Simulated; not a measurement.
# Direct or indirect: SiSe2 sheet (P-3m1)

```
Se Si
1.0
     3.50808    0.00000    0.00000
    -1.75404    3.03808    0.00000
     0.00000    0.00000   17.87000
Se Si
2 1
Direct
  0.33333 0.66667 0.41961
  0.66667 0.33333 0.58039
  0.00000 0.00000 0.50000
```

Method: PBE, independent particles, without spin-orbit coupling, line width 0.05 eV (Gaussian). The band structure gives a fundamental gap of 0.48 eV. The spectrum of vertical transitions near the edge:

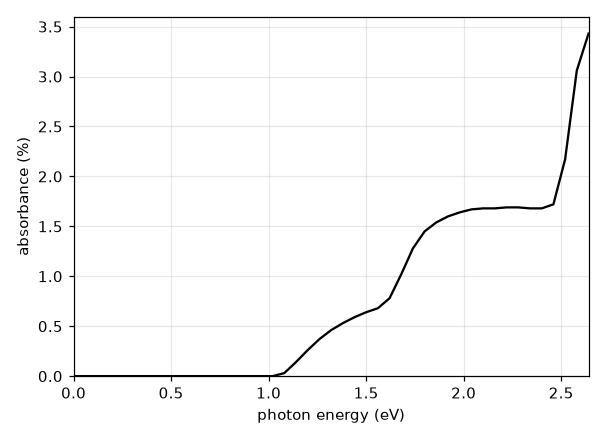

Problem. Is the gap direct or indirect, and about where do vertical transitions set in?

Solution. Indirect, by the band path, whose least direct gap is 1.09 eV. The curves fit this: they stay near zero above 0.48 eV and rise only from about 1.1 eV, though a forbidden direct transition would look alike. Lines are broadened by 0.05 eV, which spreads the edge, and phonons, which would give weak absorption from the fundamental gap up, are left out.

Cells made by substitution are models, which may or may not match a known phase.

Measured cost of the runs behind these results (PBE, SiSe2, 3 atoms, k-mesh 9×9×1, cutoff 420 eV), all on 4 threads of Arm Neoverse V2, shared host:

| run | dense mesh | wall time |
| --- | --- | --- |
| cell relaxation | – | 6.1 s |
| SCF and bands | – | 1.9 s |
| SCF and optical response | 15×15×1 | 17 s |

[Logs are printed without paths, hosts, clocks, repeated set-up lines and the standing remarks that a program may print on its own settings, such as how far it seeks lower states.]
